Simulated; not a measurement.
# LiGaSi2O6 (C2/c): the host for defect calculations, part 2 of 4

Aim: the runs on the perfect crystal LiGaSi2O6 (C2/c) that a defect calculation needs first.

Plane-wave PAW DFT, PBEsol; relaxation of the host's cell and atoms; PAW set soft_1 (the session's first sound run).

So far: The starting structure; Host cell relaxation.

## (3) Dielectric tensors of the host

The response to a uniform electric field gives the electronic dielectric tensor.

This step: plane-wave PAW DFPT, PBEsol; dielectric tensors, Born charges and zone-centre modes of the host; PAW set soft_1.

Input file eps/input.yaml:

```yaml
crystal:
  lattice:
    - [4.7895951555, -4.3025178047, -0.0173633051]
    - [4.7895951555, 4.3025178047, -0.0173633051]
    - [-1.8169505209, 0.0, 4.965310233]
  atoms:
    - { symbol: Li, position: [0.7425403102, 0.2574596898, 0.75] }
    - { symbol: Li, position: [0.2574596898, 0.7425403102, 0.25] }
    - { symbol: Ga, position: [0.0988729352, 0.9011270648, 0.75] }
    - { symbol: Ga, position: [0.9011270648, 0.0988729352, 0.25] }
    - { symbol: Si, position: [0.2058448509, 0.3885934284, 0.7607126793] }
    - { symbol: Si, position: [0.6114065716, 0.7941551491, 0.7392873207] }
    - { symbol: Si, position: [0.7941551491, 0.6114065716, 0.2392873207] }
    - { symbol: Si, position: [0.3885934284, 0.2058448509, 0.2607126793] }
    - { symbol: O, position: [0.0288660265, 0.1976664032, 0.6442663406] }
    - { symbol: O, position: [0.8023335968, 0.9711339735, 0.8557336594] }
    - { symbol: O, position: [0.9711339735, 0.8023335968, 0.3557336594] }
    - { symbol: O, position: [0.1976664032, 0.0288660265, 0.1442663406] }
    - { symbol: O, position: [0.1041576709, 0.6291215138, 0.831332665] }
    - { symbol: O, position: [0.3708784862, 0.8958423291, 0.668667335] }
    - { symbol: O, position: [0.8958423291, 0.3708784862, 0.168667335] }
    - { symbol: O, position: [0.6291215138, 0.1041576709, 0.331332665] }
    - { symbol: O, position: [0.3533201281, 0.3624352122, 0.5449514135] }
    - { symbol: O, position: [0.6375647878, 0.6466798719, 0.9550485865] }
    - { symbol: O, position: [0.6466798719, 0.6375647878, 0.4550485865] }
    - { symbol: O, position: [0.3624352122, 0.3533201281, 0.0449514135] }
basis:
  ecutwfc: 420
hamiltonian:
  xc: pbesol
  pseudopotentials: { kind: paw, paw: { folder: soft_1 }, xc_functional: pbe }
kpoints:
  mp_grid: { grid: [4, 4, 5] }
scf:
  occupations: { method: fixed }
  max_iter: 100
phonons:
  method: dfpt
  dielectric: true
  rigid_motions: translations
```

Started as:

```console
$ dft run input.yaml --threads 4 --pin off --max-ram 7536MiB --backend cpu --events-out ev --progress --plain --runs-dir out
```

Numbers of over 12 decimals in the logs are rounded to 6 here.

What it wrote:

```text
[...]
Crystal: 20 atoms, lattice volume = 204.372 Å³
Basis set: ecut = 420 eV, 3979 PW (Γ), exchange–correlation on 90×90×72 points (8 copies of the dense FFT grid, shifted against one another)
Bands: 80, of which v1, the nominal top of the filled ones, is band 60 counted from 1 (59 counted from 0)
Symmetry: 4 space group operations
k-points: 42 of 80 (irreducible under 1 space group operation, time reversal used)
[...]
SCF iter   1: F=—  HF=-17137.080677 eV  |F-HF|=—  |Δ(HF+E_count)|=         —  Δρ=1.23e-1  dr2=2.52e1  ethr=3.10e-3  ⟨swp⟩=5.0  Hψ=12178  notcnv=0  defer=756
[...]
SCF iter  14: F=-17128.839678 eV  HF=-17128.839678 eV  |F-HF|=4.73e-11  |Δ(HF+E_count)|=  1.16e-10  Δρ=2.36e-7  dr2=9.31e-11  ethr=1.00e-12  ⟨swp⟩=17.7  Hψ=26001  notcnv=0
SCF 1 converged in 14 iterations: F = -17128.839678 eV  dr2 = 9.31e-11
[...]
NSCF: frozen V_eff on 7 k-points
DFPT response loops at Γ: preconditioner auto → Resta (q_TF=auto, 2.497 Å⁻¹)  ε∞=3.7 (no band partly filled); β = 1.00, the filter's whole step (`scf.mixing.beta` (0.50) is not read by the response loops at its default; [...]
SCF converged after 14 iterations
Free energy (F): -17128.839678 eV
[...]
Internal energy: -17128.839678 eV  (E = F + TS)
E sigma→0 (E₀):  -17128.839678 eV
Fermi energy:    5.254374 eV
[...]
--- Band table (eV; the first three rows and the last of 42) ---
[...]
[... further k-points left out ...]
--- Phonons (Γ-DFPT): 18 representative perturbations + reference, on 42 of 80 k-points (Σ response iterations 79) ---
  k mesh reduced under 1 symmetry operation, with k and −k counted as one. Each operation leaves every solved perturbation unchanged. A smaller set is not considered because the run solves the response to a homogeneous field
  ASR residual: 1.561e-4 → 0.000e0 eV/Å²; symmetrization residual: 1.432e-5 eV/Å²
  ASR residual per site (eV/Å²): 2.32e-5 2.32e-5 8.39e-5 8.39e-5 1.68e-5 1.68e-5 1.68e-5 1.68e-5 1.56e-4 1.56e-4 1.56e-4 1.56e-4 1.49e-4 1.49e-4 1.49e-4 1.49e-4 9.72e-5 9.72e-5 9.72e-5 9.72e-5
  Γ frequencies (cm⁻¹): 0.00 0.00 0.00 71.21 76.79 135.70 159.56 159.65 168.13 183.51 210.00 210.27 226.23 233.16 236.26 246.98 248.21 262.73 276.40 284.59 288.49 291.29 309.92 311.77 320.81 340.85 344.19 350.19 366.93 372.84 377.62 383.04 387.85 391.17 [...]
  ε∞ (high-frequency dielectric tensor):
        3.130919     0.000000    -0.015118
        0.000000     3.121248    -0.000000
       -0.015118    -0.000000     3.163863
  ε⁰ (static dielectric tensor: ions relaxed, cell fixed):
        8.121920    -0.000000     0.844698
       -0.000000    10.457669    -0.000000
        0.844698    -0.000000    10.003835
  ε⁰ − ε∞ (ionic part):
        4.991001    -0.000000     0.859816
       -0.000000     7.336421    -0.000000
        0.859816    -0.000000     6.839972
  softest optical mode at Γ: 71.21 cm⁻¹; the repairs (sum rule, projections) moved no ω² at Γ by more than (6.04 cm⁻¹)²
  Born effective charges Z* (e; rows j = field, columns β = displacement):
    site 0:
         1.06449    0.00000    0.04369
        -0.00000    1.14839   -0.00000
         0.04017   -0.00000    1.21887
    site 1:
         1.06449    0.00000    0.04369
        -0.00000    1.14839   -0.00000
         0.04017   -0.00000    1.21887
    site 2:
         3.35417    0.00000   -0.08665
         0.00000    3.26916   -0.00000
        -0.07929   -0.00000    3.21177
    site 3:
         3.35417    0.00000   -0.08665
         0.00000    3.26916   -0.00000
        -0.07929   -0.00000    3.21177
    site 4:
         3.25962    0.43509   -0.01854
         0.18641    3.32803    0.19450
        -0.01577    0.04744    3.46893
    site 5:
         3.25962   -0.43509   -0.01854
        -0.18641    3.32803   -0.19450
        -0.01577   -0.04744    3.46893
    site 6:
         3.25962    0.43509   -0.01854
         0.18641    3.32803    0.19450
        -0.01577    0.04744    3.46893
    site 7:
         3.25962   -0.43509   -0.01854
        -0.18641    3.32803   -0.19450
        -0.01577   -0.04744    3.46893
    site 8:
        -2.24071   -0.31161   -0.26651
        -0.25137   -1.54354    0.15322
        -0.24814    0.11478   -1.94229
    site 9:
        -2.24071    0.31161   -0.26651
         0.25137   -1.54354   -0.15322
        -0.24814   -0.11478   -1.94229
    site 10:
        -2.24071   -0.31161   -0.26651
[...]
site 11:
[...]
site 12:
[...]
site 13:
[...]
site 14:
[...]
site 15:
[...]
site 16:
[...]
site 17:
[...]
site 18:
[...]
site 19:
[...]
Z* charge neutrality: 2.586e-5 e pre-enforcement
  k-mesh period / interband length: 25.8 Å / 1.23 Å = 20.94 at k = (0.0000, 0.0000, 0.0000), direct gap 4.608 eV — 14 or more, which is no proof of convergence
  optical modes at Γ without the LO–TO term, one row a degenerate level:
      ω (cm⁻¹)  modes    IR ((D/Å)²/amu)
[...]
optical modes at Γ + LO–TO along q̂ = [1.0000, 0.0000, 0.0000]:
      ω (cm⁻¹)  modes    IR ((D/Å)²/amu)
[...]
optical modes at Γ + LO–TO along q̂ = [0.0000, 1.0000, 0.0000]:
      ω (cm⁻¹)  modes    IR ((D/Å)²/amu)
[...]
optical modes at Γ + LO–TO along q̂ = [0.0000, 0.0000, 1.0000]:
      ω (cm⁻¹)  modes    IR ((D/Å)²/amu)
[...]
808.48      1             3.8040
        834.87      1             0.0000
        852.67      1            61.1241
        922.90      1             0.0000
        989.91      1             0.0000
       1002.39      1             0.0000
       1004.83      1            41.8019
       1007.79      1            14.9170
       1028.54      1             0.0000
       1073.39      1            25.4205
       1082.54      1             0.0000
       1127.91      1            87.0962
```

The job ended after 13 min (4 threads of Arm Neoverse V1, shared host; peak memory 3 GiB; 50 min of CPU time).

In the SCF lines HF is the Harris–Foulkes energy and dr2 the Hartree energy of the density residual, in eV; the loop may stop once dr2 is under the threshold and the program's other checks hold. Hψ counts applications of the Hamiltonian.

Electronic dielectric tensor:

```
 3.13  0.00 -0.02
 0.00  3.12  0.00
-0.02  0.00  3.16
```

Static dielectric tensor:

```
 8.12  0.00  0.84
 0.00 10.46  0.00
 0.84  0.00 10.00
```

The principal values of the electronic dielectric tensor are 3.12, 3.13 and 3.17. The principal values of the static dielectric tensor are 7.80, 10.33 and 10.46.

## (4) Primitive cell on a dense mesh

A dense mesh gives the host's converged energy, against which the supercell's sampling is tested.

This step: plane-wave PAW DFT, PBEsol; single point of the host's primitive cell on a dense mesh; PAW set soft_1.

dense/input.yaml, as its differences from eps/input.yaml of step 3:

```diff
@@ -28,2 +28,3 @@
   ecutwfc: 420
+  xc_grid: 2
 hamiltonian:
@@ -32,9 +33,5 @@
 kpoints:
-  mp_grid: { grid: [4, 4, 5] }
+  mp_grid: { grid: [5, 5, 6] }
 scf:
-  occupations: { method: fixed }
-  max_iter: 100
-phonons:
-  method: dfpt
-  dielectric: true
-  rigid_motions: translations
+  occupations: { method: fermi_dirac, width: 0.01 }
+  max_iter: 80
```

What it wrote:

```text
[...]
Crystal: 20 atoms, lattice volume = 204.372 Å³
Basis set: ecut = 420 eV, 3979 PW (Γ), exchange–correlation on 90×90×72 points (8 copies of the dense FFT grid, shifted against one another)
Bands: 80, of which v1, the nominal top of the filled ones, is band 60 counted from 1 (59 counted from 0)
Symmetry: 4 space group operations
[...]
k-points: 48 of 150
[...]
SCF iter   1: F=—  HF=-17137.080977 eV  |F-HF|=—  |Δ(HF+E_count)|=         —  Δρ=1.23e-1  dr2=2.52e1  ethr=3.10e-3  ⟨swp⟩=6.0  Hψ=16747  notcnv=0  defer=104
[...]
SCF iter  10: F=-17128.839854 eV  HF=-17128.839854 eV  |F-HF|=4.63e-8  |Δ(HF+E_count)|=   7.47e-7  Δρ=4.64e-6  dr2=4.94e-8  ethr=1.70e-10  ⟨swp⟩=3.0  Hψ=9071  notcnv=0
SCF 1 converged in 10 iterations: F = -17128.839854 eV  dr2 = 4.94e-8
[...]
SCF converged after 10 iterations
Free energy (F): -17128.839854 eV
[...]
Internal energy: -17128.839854 eV  (E = F + TS)
E sigma→0 (E₀):  -17128.839854 eV
Fermi energy:    7.502939 eV
[...]
```

Elapsed: 14 s, on 4 threads; peak memory 1 GiB.

## (5) Self-consistent run

This step: plane-wave PAW DFT, PBEsol; single point of the defect-free supercell, a test of its k-points; PAW set soft_1.

System of this step: LiGaSi2O6 (C2/c). The cell holds 80 atoms: 8 Li, 8 Ga, 16 Si and 48 O. Cell: a = 10.100 Å, b = 9.196 Å, c = 12.877 Å, α = 51.2°, β = 64.3°, γ = 83.6°.

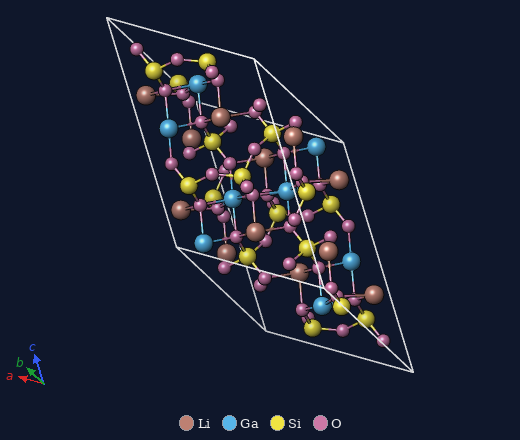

The cell of this step (lithium pink, gallium blue, silicon yellow, oxygen pink). Bonds to atoms that aren't drawn are left out. Some periodic images of atoms are drawn too.

Input file pristine.sampling/input.yaml:

```yaml
crystal:
  lattice:
    - [-1.8169505209, 8.6050356094, 4.965310233]
    - [7.7622397901, 0.0, 4.9305836228]
    - [9.5791903111, 8.6050356094, -0.0347266102]
  atoms:
    - { symbol: Li, position: [0.0037298449, 0.7462701551, 0.2537298449] }
    - { symbol: Li, position: [0.0037298449, 0.7462701551, 0.7537298449] }
    - { symbol: Li, position: [0.5037298449, 0.2462701551, 0.2537298449] }
    - { symbol: Li, position: [0.5037298449, 0.2462701551, 0.7537298449] }
    - { symbol: Li, position: [-0.0037298449, 0.2537298449, 0.2462701551] }
    - { symbol: Li, position: [-0.0037298449, 0.2537298449, 0.7462701551] }
    - { symbol: Li, position: [0.4962701551, 0.7537298449, 0.2462701551] }
    - { symbol: Li, position: [0.4962701551, 0.7537298449, 0.7462701551] }
    - { symbol: Ga, position: [0.3255635324, 0.4244364676, 0.0755635324] }
    - { symbol: Ga, position: [0.3255635324, 0.4244364676, 0.5755635324] }
    - { symbol: Ga, position: [0.8255635324, 0.9244364676, 0.0755635324] }
    - { symbol: Ga, position: [0.8255635324, 0.9244364676, 0.5755635324] }
    - { symbol: Ga, position: [0.1744364676, 0.0755635324, 0.4244364676] }
    - { symbol: Ga, position: [0.1744364676, 0.0755635324, 0.9244364676] }
    - { symbol: Ga, position: [0.6744364676, 0.5755635324, 0.4244364676] }
    - { symbol: Ga, position: [0.6744364676, 0.5755635324, 0.9244364676] }
    - { symbol: Si, position: [0.2774339142, 0.4832787651, 0.3139403746] }
    - { symbol: Si, position: [0.2774339142, 0.4832787651, 0.8139403746] }
    - { symbol: Si, position: [0.7774339142, -0.0167212349, 0.3139403746] }
    - { symbol: Si, position: [0.7774339142, -0.0167212349, 0.8139403746] }
    - { symbol: Si, position: [0.0639403746, 0.6753469461, 0.0274339142] }
    - { symbol: Si, position: [0.0639403746, 0.6753469461, 0.5274339142] }
    - { symbol: Si, position: [0.5639403746, 0.1753469461, 0.0274339142] }
    - { symbol: Si, position: [0.5639403746, 0.1753469461, 0.5274339142] }
    - { symbol: Si, position: [0.2225660858, 1.0167212349, 0.1860596254] }
    - { symbol: Si, position: [0.2225660858, 1.0167212349, 0.6860596254] }
    - { symbol: Si, position: [0.7225660858, 0.5167212349, 0.1860596254] }
    - { symbol: Si, position: [0.7225660858, 0.5167212349, 0.6860596254] }
    - { symbol: Si, position: [0.4360596254, 0.8246530539, 0.4725660858] }
    - { symbol: Si, position: [0.4360596254, 0.8246530539, 0.9725660858] }
    - { symbol: Si, position: [0.9360596254, 0.3246530539, 0.4725660858] }
    - { symbol: Si, position: [0.9360596254, 0.3246530539, 0.9725660858] }
    - { symbol: O, position: [0.307700157, 0.3365661835, 0.2767000313] }
    - { symbol: O, position: [0.307700157, 0.3365661835, 0.7767000313] }
    - { symbol: O, position: [0.807700157, 0.8365661835, 0.2767000313] }
    - { symbol: O, position: [0.807700157, 0.8365661835, 0.7767000313] }
    - { symbol: O, position: [0.0267000313, 0.8290336281, 0.057700157] }
    - { symbol: O, position: [0.0267000313, 0.8290336281, 0.557700157] }
    - { symbol: O, position: [0.5267000313, 0.3290336281, 0.057700157] }
    - { symbol: O, position: [0.5267000313, 0.3290336281, 0.557700157] }
    - { symbol: O, position: [0.192299843, 0.1634338165, 0.2232999687] }
    - { symbol: O, position: [0.192299843, 0.1634338165, 0.7232999687] }
    - { symbol: O, position: [0.692299843, 0.6634338165, 0.2232999687] }
    - { symbol: O, position: [0.692299843, 0.6634338165, 0.7232999687] }
    - { symbol: O, position: [0.4732999687, 0.6709663719, 0.442299843] }
    - { symbol: O, position: [0.4732999687, 0.6709663719, 0.942299843] }
    - { symbol: O, position: [0.9732999687, 0.1709663719, 0.442299843] }
    - { symbol: O, position: [0.9732999687, 0.1709663719, 0.942299843] }
    - { symbol: O, position: [0.363587497, 0.4677451679, 0.3988944244] }
    - { symbol: O, position: [0.363587497, 0.4677451679, 0.8988944244] }
    - { symbol: O, position: [0.863587497, 0.9677451679, 0.3988944244] }
    - { symbol: O, position: [0.863587497, 0.9677451679, 0.8988944244] }
    - { symbol: O, position: [0.1488944244, 0.5197729106, 0.113587497] }
    - { symbol: O, position: [0.1488944244, 0.5197729106, 0.613587497] }
    - { symbol: O, position: [0.6488944244, 0.0197729106, 0.113587497] }
    - { symbol: O, position: [0.6488944244, 0.0197729106, 0.613587497] }
    - { symbol: O, position: [0.136412503, 0.0322548321, 0.1011055756] }
    - { symbol: O, position: [0.136412503, 0.0322548321, 0.6011055756] }
    - { symbol: O, position: [0.636412503, 0.5322548321, 0.1011055756] }
    - { symbol: O, position: [0.636412503, 0.5322548321, 0.6011055756] }
    - { symbol: O, position: [0.3511055756, 0.9802270894, 0.386412503] }
    - { symbol: O, position: [0.3511055756, 0.9802270894, 0.886412503] }
    - { symbol: O, position: [0.8511055756, 0.4802270894, 0.386412503] }
    - { symbol: O, position: [0.8511055756, 0.4802270894, 0.886412503] }
    - { symbol: O, position: [0.0958156427, 0.4491357708, 0.4087418993] }
    - { symbol: O, position: [0.0958156427, 0.4491357708, 0.9087418993] }
    - { symbol: O, position: [0.5958156427, 0.9491357708, 0.4087418993] }
    - { symbol: O, position: [0.5958156427, 0.9491357708, 0.9087418993] }
    - { symbol: O, position: [0.1587418993, 0.7963066872, 0.3458156427] }
    - { symbol: O, position: [0.1587418993, 0.7963066872, 0.8458156427] }
    - { symbol: O, position: [0.6587418993, 0.2963066872, 0.3458156427] }
    - { symbol: O, position: [0.6587418993, 0.2963066872, 0.8458156427] }
    - { symbol: O, position: [0.4041843573, 0.0508642292, 0.0912581007] }
    - { symbol: O, position: [0.4041843573, 0.0508642292, 0.5912581007] }
    - { symbol: O, position: [0.9041843573, 0.5508642292, 0.0912581007] }
    - { symbol: O, position: [0.9041843573, 0.5508642292, 0.5912581007] }
    - { symbol: O, position: [0.3412581007, 0.7036933128, 0.1541843573] }
    - { symbol: O, position: [0.3412581007, 0.7036933128, 0.6541843573] }
    - { symbol: O, position: [0.8412581007, 0.2036933128, 0.1541843573] }
    - { symbol: O, position: [0.8412581007, 0.2036933128, 0.6541843573] }
basis:
  ecutwfc: 420
  xc_grid: 2
hamiltonian:
  xc: pbesol
  pseudopotentials: { kind: paw, paw: { folder: soft_1 }, xc_functional: pbe }
kpoints:
  mp_grid: { grid: [1, 1, 1], shift: [0.25, 0.25, 0.25] }
scf:
  occupations: { method: fermi_dirac, width: 0.01 }
  max_iter: 80
```

What it wrote:

```text
[...]
Crystal: 80 atoms, lattice volume = 817.488 Å³
Basis set: ecut = 420 eV, 15987 PW (Γ), exchange–correlation on 144×128×180 points (8 copies of the dense FFT grid, shifted against one another)
Bands: 320, of which v1, the nominal top of the filled ones, is band 240 counted from 1 (239 counted from 0)
Symmetry: 8 space group operations
k-points: 1
[...]
SCF iter   1: F=—  HF=-68548.302317 eV  |F-HF|=—  |Δ(HF+E_count)|=         —  Δρ=1.23e-1  dr2=1.01e2  ethr=3.10e-3  ⟨swp⟩=6.0  Hψ=1395  notcnv=0  defer=10
[...]
SCF iter  10: F=-68515.326612 eV  HF=-68515.326612 eV  |F-HF|=1.33e-7  |Δ(HF+E_count)|=   3.12e-6  Δρ=4.47e-6  dr2=1.89e-7  ethr=1.70e-10  ⟨swp⟩=3.0  Hψ=705  notcnv=0
SCF 1 converged in 10 iterations: F = -68515.326612 eV  dr2 = 1.89e-7
[...]
SCF converged after 10 iterations
Free energy (F): -68515.326612 eV
[...]
Internal energy: -68515.326612 eV  (E = F + TS)
E sigma→0 (E₀):  -68515.326612 eV
Fermi energy:    7.630805 eV
[...]
```

Elapsed: 7.6 s, on 4 threads; peak memory 1.7 GiB.

This step gave:

* energy over dense mesh: 4.10e-4 eV/atom

(Part 2 of 4 ends here.)

[Logs are printed without paths, hosts, clocks, repeated set-up lines and the standing remarks that a program may print on its own settings, such as how far it seeks lower states.]

[Hosts, paths, dates, database ids (printed as entryN), source tags and the programs' standing remarks are cut or masked in the printed files.]

[Runs of the host that timed out are not shown.]

[For some hosts the program warned that the k-mesh of the response run may be too coarse for force constants and the static dielectric constant; such warnings are not always shown.]
